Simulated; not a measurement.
Here is a crystal structure:

```
CELL_PARAMETERS angstrom
2.45625 0.00000 0.00000
-1.22812 2.12717 0.00000
0.00000 0.00000 29.49188
ATOMIC_POSITIONS crystal
C 0.66667 0.33333 0.13279
C 0.66667 0.33333 0.63279
C 0.66667 0.33333 0.86721
C 0.66667 0.33333 0.36721
C 0.00000 0.00000 0.75026
C 0.33333 0.66667 0.36721
C 0.00000 0.00000 0.25026
C 0.66667 0.33333 0.75026
C 0.33333 0.66667 0.86721
C 0.33333 0.66667 0.25026
C 0.33333 0.66667 0.63279
C 0.33333 0.66667 0.13279
```

### Say what kind of structure these coordinates give.

The element is carbon. The cell holds twelve atoms. Each C has three C in a trigonal planar arrangement at 1.42 Å. The contacts within bonding distance build C layers parallel to (001).

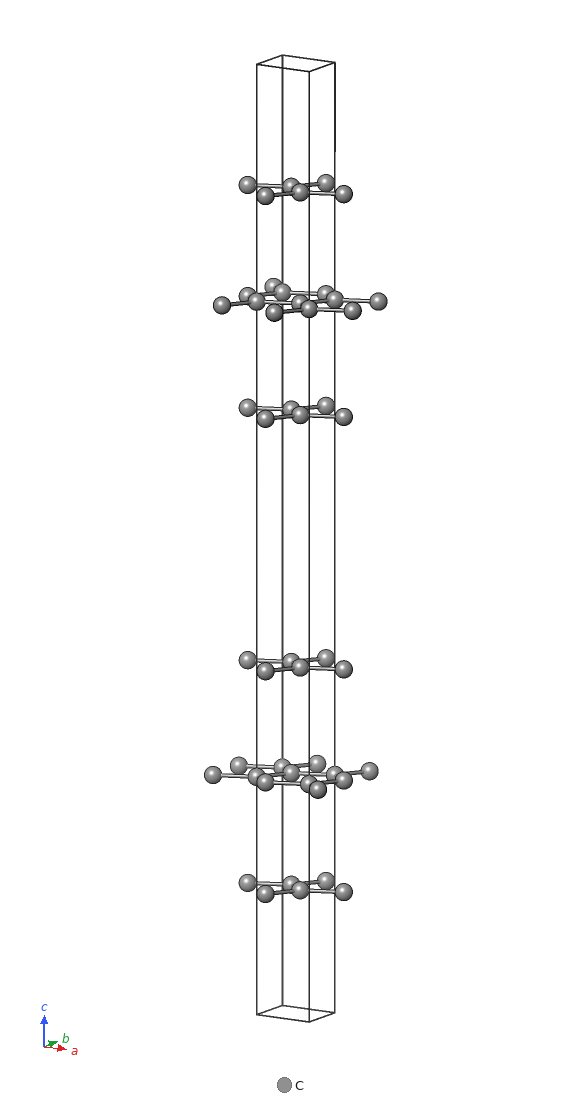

Ball-and-stick drawing of the structure, looking slightly off an axis. Lines trace the edges of the simulation cell. Neighbours across the faces are drawn wherever a bond reaches them.

The model was built from a structure based on an entry of the Materials Project. Earlier steps of the study, as a rule a relaxation of our own, may have changed the cell and positions, so they can lie some per cent off the listed ones. It was the input of a calculation with the program.

A run of the PBE+D3(BJ) single point behind this (12 atoms in its input) took 56 s (wall time) on one thread of Arm Neoverse V1, with a peak memory of 0.45 GiB. Launch command: `dft run input.yaml --threads 1 --pin off --max-ram 2560MiB --backend cpu --events-out ev --progress --plain --runs-dir out`. The host was shared with other jobs. The program was a development build.
